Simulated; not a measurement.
# C₂H₈GeO: single points with varied inputs

How do the results and run time of C₂H₈GeO respond when the settings are drawn wide?

Method: the settings change from run to run; program: unnamed code, Gaussian basis.

**1. The molecule**

The structure was relaxed beforehand with PBE0-D4 in a triple-zeta def2 set.

SMILES `CO[CH2][GeH3]`, 12 atoms, charge 0, spin multiplicity 1.

Atoms are counted from 1 here; the program's logs count them from 0.

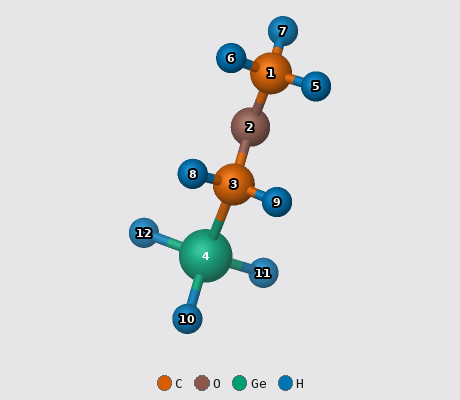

The structure; carbon orange, oxygen brown, germanium teal, hydrogen blue; atoms are numbered from 1 in the order of the file.

**2. LC-wPBE/cc-pVTZ-DK**

This run has density fitting with cc-pVTZ-jkfit, a point charge of 1.00 e beside it, high accuracy.

The input, in.yaml:

```yaml
crystal:
  periodic: [false, false, false]
  atoms:
    - {symbol: C, position_ang: [-0.286726, 1.970818, 0.433971]}
    - {symbol: O, position_ang: [0.239189, 0.680045, 0.588442]}
    - {symbol: C, position_ang: [-0.231016, -0.210238, -0.390144]}
    - {symbol: Ge, position_ang: [0.575113, -1.975133, -0.067901]}
    - {symbol: H, position_ang: [-1.382702, 1.968537, 0.513905]}
    - {symbol: H, position_ang: [-0.011129, 2.401352, -0.538779]}
    - {symbol: H, position_ang: [0.126819, 2.592713, 1.228469]}
    - {symbol: H, position_ang: [0.033921, 0.134286, -1.401307]}
    - {symbol: H, position_ang: [-1.327681, -0.296481, -0.355210]}
    - {symbol: H, position_ang: [0.062149, -2.953949, -1.140003]}
    - {symbol: H, position_ang: [0.173603, -2.489542, 1.322614]}
    - {symbol: H, position_ang: [2.105261, -1.877708, -0.160159]}
basis:
  gaussian: {orbitals: cc-pVTZ-DK, fitting: {mean_field: cc-pVTZ-jkfit}, point_charges: [{charge: 1.00, position_ang: [5.284, -0.293, -0.091]}]}
hamiltonian: {xc: {name: LC-wPBE}}
accuracy: high
```

Started as:

```console
$ dft run in.yaml --threads 4 --pin off --events-out ev --progress --plain --max-ram 10444MiB
```

Output:

```text
Functional definition: LC-wPBE
  name "LC-wPBE"
  cite "Vydrov & Scuseria, J. Chem. Phys. 125, 234109 (2006) doi:10.1063/1.2409292"
  cite "Heyd & Scuseria, J. Chem. Phys. 120, 7274 (2004) doi:10.1063/1.1668634"
  cite "Ernzerhof & Perdew, J. Chem. Phys. 109, 3313 (1998) doi:10.1063/1.476928"
  cite "Perdew, Burke & Ernzerhof, Phys. Rev. Lett. 77, 3865 (1996) doi:10.1103/PhysRevLett.77.3865"
  parent pbe
  parameter omega = 0.4/bohr
  exchange = pbe_x_sr(omega) + exact_x_lr(omega)
  correlation = pbe_c
684 factors; integrals over basis functions are off by at most 7.3e-1 eV
684 factors; integrals over basis functions are off by at most 5.9e-6 eV
mean field evaluation 1: about -61354.7106 eV, gradient 4.0e1 eV
mean field evaluation 2: about -61355.6743 eV, gradient 3.6e1 eV
mean field evaluation 4: about -61357.6774 eV, gradient 2.1e0 eV
mean field evaluation 8: about -61357.6929 eV, gradient 3.0e-2 eV
mean field evaluation 16: about -61357.6929 eV, gradient 2.6e-6 eV
mean field -61357.69289888 eV, -2254.8536242957 hartree, gradient 2.5e-8 eV, S^2 0.000000; 0 other end points of the search recorded, 0 dependent functions left out
reference -61357.69289888 eV, -2254.8536242957 hartree; 30, 30 occupied and 215, 215 virtual orbitals, 684 factors
Total energy: -61357.69289888 eV, -2254.8536242957 hartree
Relativity: scalar
```

It took 5.5 s on 4 threads of Arm Neoverse V2, shared host; peak memory 0.66 GiB.

**3. r2SCAN50/cc-pVTZ**

Set apart from the defaults: D4 dispersion, the search for lower states set to light.

Edit in.yaml of step 2 so:

```diff
@@ -16,4 +16,4 @@
 basis:
-  gaussian: {orbitals: cc-pVTZ-DK, fitting: {mean_field: cc-pVTZ-jkfit}, point_charges: [{charge: 1.00, position_ang: [5.284, -0.293, -0.091]}]}
-hamiltonian: {xc: {name: LC-wPBE}}
-accuracy: high
+  gaussian: {orbitals: cc-pVTZ}
+hamiltonian: {xc: {name: r2SCAN50}, dispersion: d4}
+scf: {lower_state_search: light}
```

Same command.

Output:

```text
Functional definition: r2SCAN50
  name "r2SCAN50"
  cite "Bursch, Neugebauer, Ehlert & Grimme, J. Chem. Phys. 156, 134105 (2022) doi:10.1063/5.0086040"
  cite "Furness, Kaplan, Ning, Perdew & Sun, J. Phys. Chem. Lett. 11, 8208 (2020) doi:10.1021/acs.jpclett.0c02405"
  cite "Furness, Kaplan, Ning, Perdew & Sun, J. Phys. Chem. Lett. 11, 9248 (2020) doi:10.1021/acs.jpclett.0c03077"
  parent r2scan
  parameter a = 0.5
  parameter k0 = 0.174
  parameter k1 = 0.065
  parameter a1 = 4.9479
  exchange = (1 - a)*r2scan_x(k0 = k0, k1 = k1, a1 = a1) + a*exact_x
  correlation = r2scan_c
1501 factors; their error is unknown
mean field evaluation 1: about -60763.7146 eV, gradient 3.7e1 eV
mean field evaluation 2: about -60764.4476 eV, gradient 3.2e1 eV
mean field evaluation 4: about -60766.5622 eV, gradient 1.8e0 eV
mean field evaluation 8: about -60766.5698 eV, gradient 8.5e-2 eV
mean field evaluation 16: about -60766.9821 eV, gradient 5.7e-5 eV
mean field -60766.98211899 eV, -2233.1454035329 hartree, gradient 1.2e-5 eV, S^2 0.000000; 0 other end points of the search recorded, 0 dependent functions left out
reference -60766.98212749 eV, -2233.1454038454 hartree; 30, 30 occupied and 215, 215 virtual orbitals, 1501 factors
Total energy: -60767.04700783 eV, -2233.1477881540 hartree
```

Wall time 5.5 s (4 threads of Arm Neoverse V2, shared host); peak memory 0.52 GiB.

**4. r2SCAN/6-31G***

This run has multiplicity 3, atoms shaken by 0.08 Å, D3(BJ) dispersion.

The input, in.yaml:

```yaml
crystal:
  periodic: [false, false, false]
  atoms:
    - {symbol: C, position_ang: [-0.272079, 1.944621, 0.325444]}
    - {symbol: O, position_ang: [0.133954, 0.649861, 0.635212]}
    - {symbol: C, position_ang: [-0.309840, -0.136560, -0.428318]}
    - {symbol: Ge, position_ang: [0.670571, -1.920223, -0.076408]}
    - {symbol: H, position_ang: [-1.428760, 1.992184, 0.476847]}
    - {symbol: H, position_ang: [0.040477, 2.472798, -0.471808]}
    - {symbol: H, position_ang: [0.133846, 2.761195, 1.232072]}
    - {symbol: H, position_ang: [0.075831, 0.122876, -1.497439]}
    - {symbol: H, position_ang: [-1.358572, -0.261735, -0.401317]}
    - {symbol: H, position_ang: [-0.036019, -3.123331, -1.288563]}
    - {symbol: H, position_ang: [0.197531, -2.571249, 1.229906]}
    - {symbol: H, position_ang: [2.147223, -1.981576, -0.228215]}
basis:
  gaussian: {orbitals: "6-31G*"}
magnetization: {spin_polarized: true, initial_magnetization: 2}
hamiltonian: {xc: {name: r2SCAN}, dispersion: d3bj}
output: {forces: true}
```

Same command.

Output:

```text
Warning: the engine holds no damping parameters fitted to this dispersion correction and functional, so the run takes those fitted to r2scan beside the three-body term, which d3bj leaves out (hamiltonian.dispersion, under Limitations)
Functional definition: r2SCAN
  name "r2SCAN"
  cite "Furness, Kaplan, Ning, Perdew & Sun, J. Phys. Chem. Lett. 11, 8208 (2020) doi:10.1021/acs.jpclett.0c02405"
  cite "Furness, Kaplan, Ning, Perdew & Sun, J. Phys. Chem. Lett. 11, 9248 (2020) doi:10.1021/acs.jpclett.0c03077"
  parent r2scan
  parameter k0 = 0.174
  parameter k1 = 0.065
  parameter a1 = 4.9479
  exchange = r2scan_x(k0 = k0, k1 = k1, a1 = a1)
  correlation = r2scan_c
1192 factors; their error is unknown
mean field evaluation 1: about -60742.1153 eV, gradient 3.7e1 eV
mean field evaluation 2: about -60704.4167 eV, gradient 8.7e1 eV
mean field evaluation 4: about -60749.6990 eV, gradient 1.2e1 eV
mean field evaluation 8: about -60750.4586 eV, gradient 7.6e-1 eV
mean field evaluation 16: about -60750.4188 eV, gradient 5.6e-3 eV
mean field evaluation 32: about -60748.0060 eV, gradient 9.6e0 eV
mean field -60750.41880111 eV, -2232.5367128279 hartree, gradient 1.4e-5 eV, S^2 2.005832; 6 other end points of the search recorded, 0 dependent functions left out
the calculation of the forces begins
reference -60750.41881843 eV, -2232.5367134644 hartree; 31, 29 occupied and 65, 67 virtual orbitals, 1192 factors
Total energy: -60750.47779984 eV, -2232.5388809911 hartree
Atom 0 at    -0.272079     1.944621     0.325444 Å, force    -2.657941     2.547140     7.432197 eV/Å
Atom 1 at     0.133954     0.649861     0.635212 Å, force     0.625724     0.446214    -0.858277 eV/Å
Atom 2 at    -0.309840    -0.136560    -0.428318 Å, force     2.713621    -1.694270    -1.624659 eV/Å
Atom 3 at     0.670571    -1.920223    -0.076408 Å, force     0.714612     2.932236     3.024559 eV/Å
Atom 4 at    -1.428760     1.992184     0.476847 Å, force     1.626997     0.161645    -0.721045 eV/Å
Atom 5 at     0.040477     2.472798    -0.471808 Å, force     1.327530     0.914008    -3.876812 eV/Å
Atom 6 at     0.133846     2.761195     1.232072 Å, force    -0.962257    -2.567463    -2.011416 eV/Å
Atom 7 at     0.075831     0.122876    -1.497439 Å, force    -0.671023     0.252640     1.710041 eV/Å
Atom 8 at    -1.358572    -0.261735    -0.401317 Å, force    -1.500867    -0.331893    -0.132277 eV/Å
Atom 9 at    -0.036019    -3.123331    -1.288563 Å, force    -2.066446    -2.746823    -2.833542 eV/Å
Atom 10 at     0.197531    -2.571249     1.229906 Å, force    -0.059388    -0.206225    -0.047381 eV/Å
Atom 11 at     2.147223    -1.981576    -0.228215 Å, force     0.909438     0.292791    -0.061389 eV/Å
Dipole moment:    -0.277623     0.268033    -0.382162 e Å
```

Wall time 11 s (4 threads of Arm Neoverse V2, shared host).

Largest force 8.294 eV/Å, dipole 2.61 D, ⟨S²⟩ 2.006.

**5. r2SCAN50/x2c-TZVPPall**

Set apart from the defaults: charge +1, multiplicity 2, D3(BJ) with three-body dispersion, high accuracy.

The input, in.yaml:

```yaml
crystal:
  periodic: [false, false, false]
  atoms:
    - {symbol: C, position_ang: [-0.286726, 1.970818, 0.433971]}
    - {symbol: O, position_ang: [0.239189, 0.680045, 0.588442]}
    - {symbol: C, position_ang: [-0.231016, -0.210238, -0.390144]}
    - {symbol: Ge, position_ang: [0.575113, -1.975133, -0.067901]}
    - {symbol: H, position_ang: [-1.382702, 1.968537, 0.513905]}
    - {symbol: H, position_ang: [-0.011129, 2.401352, -0.538779]}
    - {symbol: H, position_ang: [0.126819, 2.592713, 1.228469]}
    - {symbol: H, position_ang: [0.033921, 0.134286, -1.401307]}
    - {symbol: H, position_ang: [-1.327681, -0.296481, -0.355210]}
    - {symbol: H, position_ang: [0.062149, -2.953949, -1.140003]}
    - {symbol: H, position_ang: [0.173603, -2.489542, 1.322614]}
    - {symbol: H, position_ang: [2.105261, -1.877708, -0.160159]}
basis:
  gaussian: {orbitals: x2c-TZVPPall}
total_charge: 1
magnetization: {spin_polarized: true, initial_magnetization: 1}
hamiltonian: {xc: {name: r2SCAN50}, dispersion: d3bjatm}
accuracy: high
output: {forces: true}
```

Launched as before.

Output:

```text
Functional definition: r2SCAN50
  name "r2SCAN50"
  cite "Bursch, Neugebauer, Ehlert & Grimme, J. Chem. Phys. 156, 134105 (2022) doi:10.1063/5.0086040"
  cite "Furness, Kaplan, Ning, Perdew & Sun, J. Phys. Chem. Lett. 11, 8208 (2020) doi:10.1021/acs.jpclett.0c02405"
  cite "Furness, Kaplan, Ning, Perdew & Sun, J. Phys. Chem. Lett. 11, 9248 (2020) doi:10.1021/acs.jpclett.0c03077"
  parent r2scan
  parameter a = 0.5
  parameter k0 = 0.174
  parameter k1 = 0.065
  parameter a1 = 4.9479
  exchange = (1 - a)*r2scan_x(k0 = k0, k1 = k1, a1 = a1) + a*exact_x
  correlation = r2scan_c
4535 factors; integrals over basis functions are off by at most 4.4e-8 eV
mean field evaluation 1: about -61337.4502 eV, gradient 5.0e1 eV
mean field evaluation 2: about -61288.7428 eV, gradient 9.6e1 eV
mean field evaluation 4: about -61348.3646 eV, gradient 8.0e0 eV
mean field evaluation 8: about -61349.2511 eV, gradient 8.9e0 eV
mean field evaluation 16: about -61350.6137 eV, gradient 9.3e-3 eV
mean field -61350.61369518 eV, -2254.5934683583 hartree, gradient 2.6e-8 eV, S^2 0.760101; 2 other end points of the search recorded, 0 dependent functions left out
the calculation of the forces begins
reference -61350.61369708 eV, -2254.5934684280 hartree; 30, 29 occupied and 223, 224 virtual orbitals, 4535 factors
Total energy: -61350.68727539 eV, -2254.5961723813 hartree
Relativity: scalar
Atom 0 at    -0.286726     1.970818     0.433971 Å, force     0.268688     1.624549     1.015043 eV/Å
Atom 1 at     0.239189     0.680045     0.588442 Å, force    -1.113852     0.798957    -1.117499 eV/Å
Atom 2 at    -0.231016    -0.210238    -0.390144 Å, force     0.241817    -1.671637    -0.378154 eV/Å
Atom 3 at     0.575113    -1.975133    -0.067901 Å, force     0.579923    -1.562786     0.111870 eV/Å
Atom 4 at    -1.382702     1.968537     0.513905 Å, force     0.394218    -0.427839    -0.150546 eV/Å
Atom 5 at    -0.011129     2.401352    -0.538779 Å, force    -0.049902    -0.567298     0.190176 eV/Å
Atom 6 at     0.126819     2.592713     1.228469 Å, force    -0.105021    -0.331700    -0.273206 eV/Å
Atom 7 at     0.033921     0.134286    -1.401307 Å, force    -0.108129     0.394251     0.534624 eV/Å
Atom 8 at    -1.327681    -0.296481    -0.355210 Å, force     0.357647     0.540128     0.177831 eV/Å
Atom 9 at     0.062149    -2.953949    -1.140003 Å, force     0.031588     0.561424     0.272663 eV/Å
Atom 10 at     0.173603    -2.489542     1.322614 Å, force    -0.006267     0.397733    -0.377314 eV/Å
Atom 11 at     2.105261    -1.877708    -0.160159 Å, force    -0.490710     0.244220    -0.005489 eV/Å
Dipole moment:    -0.517189     1.433263    -0.083287 e Å
```

It took 53 s on 4 threads of Arm Neoverse V2, shared host; peak memory 2.3 GiB.

Largest force 1.934 eV/Å, ⟨S²⟩ 0.760.

**6. r2SCAN/def2-SVP**

Set apart from the defaults: unrestricted orbitals, rVV10 dispersion.

Edit in.yaml of step 5 so:

```diff
@@ -16,7 +16,5 @@
 basis:
-  gaussian: {orbitals: x2c-TZVPPall}
-total_charge: 1
-magnetization: {spin_polarized: true, initial_magnetization: 1}
-hamiltonian: {xc: {name: r2SCAN50}, dispersion: d3bjatm}
-accuracy: high
+  gaussian: {orbitals: def2-SVP}
+magnetization: {spin_polarized: true, initial_magnetization: 0}
+hamiltonian: {xc: {name: r2SCAN}, dispersion: rvv10}
 output: {forces: true}
```

Same command.

Output:

```text
Functional definition: r2SCAN+rVV10
  name "r2SCAN+rVV10"
  cite "Furness, Kaplan, Ning, Perdew & Sun, J. Phys. Chem. Lett. 11, 8208 (2020) doi:10.1021/acs.jpclett.0c02405"
  cite "Furness, Kaplan, Ning, Perdew & Sun, J. Phys. Chem. Lett. 11, 9248 (2020) doi:10.1021/acs.jpclett.0c03077"
  cite "Vydrov & Van Voorhis, J. Chem. Phys. 133, 244103 (2010) doi:10.1063/1.3521275"
  cite "Sabatini, Gorni & de Gironcoli, Phys. Rev. B 87, 041108(R) (2013) doi:10.1103/PhysRevB.87.041108"
  cite "Ning et al., Phys. Rev. B 106, 075422 (2022) doi:10.1103/PhysRevB.106.075422"
  parent "r2scan"
  parameter k0 = 0.174
  parameter k1 = 0.065
  parameter a1 = 4.9479
  exchange = r2scan_x(k0 = k0, k1 = k1, a1 = a1)
  correlation = r2scan_c + rvv10(11.95, 0.0093)
1274 factors; their error is unknown
mean field evaluation 1: about -60747.9606 eV, gradient 3.4e1 eV
mean field evaluation 2: about -60742.7785 eV, gradient 4.8e1 eV
mean field evaluation 4: about -60753.4326 eV, gradient 2.8e0 eV
mean field evaluation 8: about -60753.4669 eV, gradient 3.0e-2 eV
mean field evaluation 16: about -60753.4029 eV, gradient 5.5e-5 eV
mean field -60753.40287211 eV, -2232.6463754146 hartree, gradient 5.5e-5 eV, S^2 0.000000; 0 other end points of the search recorded, 0 dependent functions left out
the calculation of the forces begins
reference -60753.40288488 eV, -2232.6463758840 hartree; 30, 30 occupied and 84, 84 virtual orbitals, 1274 factors
Total energy: -60753.40288488 eV, -2232.6463758840 hartree
Atom 0 at    -0.286726     1.970818     0.433971 Å, force     0.145620    -0.310921     0.062029 eV/Å
Atom 1 at     0.239189     0.680045     0.588442 Å, force     0.112407    -0.072595     0.116412 eV/Å
Atom 2 at    -0.231016    -0.210238    -0.390144 Å, force     0.254862    -0.120121     0.282110 eV/Å
Atom 3 at     0.575113    -1.975133    -0.067901 Å, force    -0.000275     0.006745     0.002340 eV/Å
Atom 4 at    -1.382702     1.968537     0.513905 Å, force    -0.349949     0.045386     0.011676 eV/Å
Atom 5 at    -0.011129     2.401352    -0.538779 Å, force     0.058075     0.174230    -0.301623 eV/Å
Atom 6 at     0.126819     2.592713     1.228469 Å, force     0.106280     0.205788     0.223170 eV/Å
Atom 7 at     0.033921     0.134286    -1.401307 Å, force     0.058794     0.085093    -0.365738 eV/Å
Atom 8 at    -1.327681    -0.296481    -0.355210 Å, force    -0.375163    -0.052074    -0.032478 eV/Å
Atom 9 at     0.062149    -2.953949    -1.140003 Å, force     0.008360     0.007490     0.014059 eV/Å
Atom 10 at     0.173603    -2.489542     1.322614 Å, force     0.009291     0.021519    -0.020374 eV/Å
Atom 11 at     2.105261    -1.877708    -0.160159 Å, force    -0.028301     0.009459     0.008418 eV/Å
Dipole moment:    -0.194053     0.196818    -0.171779 e Å
```

Wall time 6.5 s (4 threads of Arm Neoverse V2, shared host).

Largest force 0.399 eV/Å, dipole 1.56 D, ⟨S²⟩ 0.000.

**7. rPW86-PBE/STO-3G**

Set apart from the defaults: charge -1, multiplicity 2, atoms shaken by 0.15 Å, density fitting with def2-universal-jkfit, D4 dispersion, high accuracy.

The input, in.yaml:

```yaml
crystal:
  periodic: [false, false, false]
  atoms:
    - {symbol: C, position_ang: [-0.255983, 1.946419, 0.382842]}
    - {symbol: O, position_ang: [0.137637, 0.421870, 0.447335]}
    - {symbol: C, position_ang: [-0.161136, -0.193817, -0.363734]}
    - {symbol: Ge, position_ang: [0.476131, -2.167272, -0.293422]}
    - {symbol: H, position_ang: [-1.114442, 1.865895, 0.492158]}
    - {symbol: H, position_ang: [0.090689, 2.565891, -0.850778]}
    - {symbol: H, position_ang: [0.260053, 2.466467, 1.058637]}
    - {symbol: H, position_ang: [-0.139033, 0.069556, -1.452181]}
    - {symbol: H, position_ang: [-1.190271, -0.269162, -0.127397]}
    - {symbol: H, position_ang: [0.254322, -2.901464, -1.184617]}
    - {symbol: H, position_ang: [0.171304, -2.541259, 1.438903]}
    - {symbol: H, position_ang: [2.175537, -1.920032, -0.219992]}
basis:
  gaussian: {orbitals: STO-3G, fitting: {mean_field: def2-universal-jkfit}}
total_charge: -1
magnetization: {spin_polarized: true, initial_magnetization: 1}
hamiltonian: {xc: {name: rPW86-PBE}, dispersion: d4}
accuracy: high
output: {forces: true}
```

The command is unchanged.

Output:

```text
Functional definition: rPW86-PBE
  name "rPW86-PBE"
  cite "Murray, Lee & Langreth, J. Chem. Theory Comput. 5, 2754 (2009) doi:10.1021/ct900365q"
  cite "Perdew, Burke & Ernzerhof, Phys. Rev. Lett. 77, 3865 (1996) doi:10.1103/PhysRevLett.77.3865"
  parent pbe
  exchange = rpw86_x
  correlation = pbe_c
637 factors; integrals over basis functions are off by at most 1.6e-2 eV
mean field evaluation 1: about -59641.7337 eV, gradient 3.3e2 eV
mean field evaluation 2: about -59710.9954 eV, gradient 1.1e2 eV
mean field evaluation 4: about -59539.3181 eV, gradient 1.1e2 eV
mean field evaluation 8: about -60019.7210 eV, gradient 6.3e1 eV
mean field evaluation 16: about -60074.1733 eV, gradient 2.7e-3 eV
mean field evaluation 32: about -60074.1567 eV, gradient 7.8e-1 eV
mean field -60074.17334982 eV, -2207.6851508688 hartree, gradient 1.9e-8 eV, S^2 0.753010; 5 other end points of the search recorded, 0 dependent functions left out
the calculation of the forces begins
reference -60074.17336080 eV, -2207.6851512721 hartree; 31, 30 occupied and 10, 11 virtual orbitals, 637 factors
Total energy: -60074.46581854 eV, -2207.6958988959 hartree
Atom 0 at    -0.255983     1.946419     0.382842 Å, force    14.926198     6.255911    -9.611123 eV/Å
Atom 1 at     0.137637     0.421870     0.447335 Å, force    19.043890    20.395310    30.165437 eV/Å
Atom 2 at    -0.161136    -0.193817    -0.363734 Å, force   -12.275801   -20.966325   -25.526802 eV/Å
Atom 3 at     0.476131    -2.167272    -0.293422 Å, force     2.224850     0.003770     5.480238 eV/Å
Atom 4 at    -1.114442     1.865895     0.492158 Å, force   -17.812672    -0.718974     1.819077 eV/Å
Atom 5 at     0.090689     2.565891    -0.850778 Å, force    -1.678114    -1.801431     3.948393 eV/Å
Atom 6 at     0.260053     2.466467     1.058637 Å, force     2.522825     2.724777     3.947846 eV/Å
Atom 7 at    -0.139033     0.069556    -1.452181 Å, force     0.957878     0.447678    -1.456272 eV/Å
Atom 8 at    -1.190271    -0.269162    -0.127397 Å, force    -5.989135    -3.036378    -2.648607 eV/Å
Atom 9 at     0.254322    -2.901464    -1.184617 Å, force    -0.078919    -3.374507    -2.507003 eV/Å
Atom 10 at     0.171304    -2.541259     1.438903 Å, force     0.833013     0.264286    -3.530747 eV/Å
Atom 11 at     2.175537    -1.920032    -0.219992 Å, force    -2.674013    -0.194118    -0.080437 eV/Å
Dipole moment:    -0.021488    -0.494005    -0.109496 e Å
```

Run time: 9 s. Hardware: 4 threads of Arm Neoverse V2, shared host; peak memory 0.53 GiB.

Largest force 41.092 eV/Å, ⟨S²⟩ 0.753.

[end of part 1 of 2]
